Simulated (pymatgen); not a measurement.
# Mn₂Co₃Ge: X-ray and neutron lines compared

Mn₂Co₃Ge (space group P6₃/mmc, No. 194); a = 4.797 Å and c = 7.613 Å (computed by DFT). Both patterns were computed from this one structure by kinematic theory, for X-rays of 0.8266 Å and neutrons of 1.225 Å (nuclear scattering alone). The axis Q = 4π sin θ/λ doesn’t depend on the wavelength, so lines of the same planes stand at the same place.

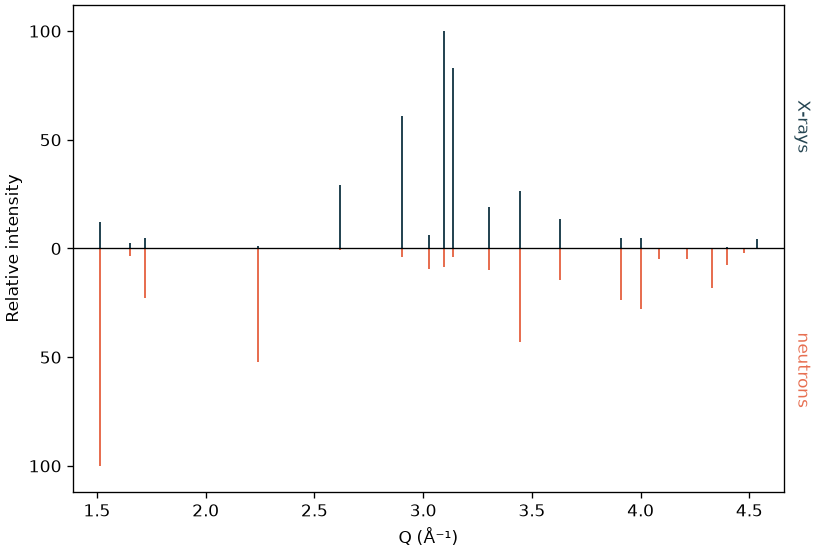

In the range that both cover, (112) (d = 2.029 Å) is the strongest line with X-rays and (100) (d = 4.155 Å) with neutrons. (100) goes from 12 % with X-rays to 100 % with neutrons. (112) goes from 100 % with X-rays to 8 % with neutrons. X-rays scatter from electrons, so Ge with 32 of them outweighs Mn with 25, and the atoms' scattering falls off towards high Q. Neutrons scatter from nuclei, without such a fall-off, and with scattering lengths that have nothing to do with the number of electrons: 8.2 fm for Ge, 2.5 fm for Co and −3.7 fm for Mn. The negative sign of Mn means a phase opposite to that of the other nuclei. The X-ray pattern was computed with B factors of 0.8 to 0.9 Å², the neutron pattern with B factors of 1.3 to 1.7 Å². Both patterns are scaled to their strongest line in the range shown; lines under about 0.5 % are missing.

Measured cost of the runs behind these results (pymatgen, Mn2Co3Ge), all on 1 thread of Arm Neoverse V2, shared host:

| run | wall time |
| --- | --- |
| X-ray powder pattern | 1.2 s |
| neutron powder pattern | 1.2 s |
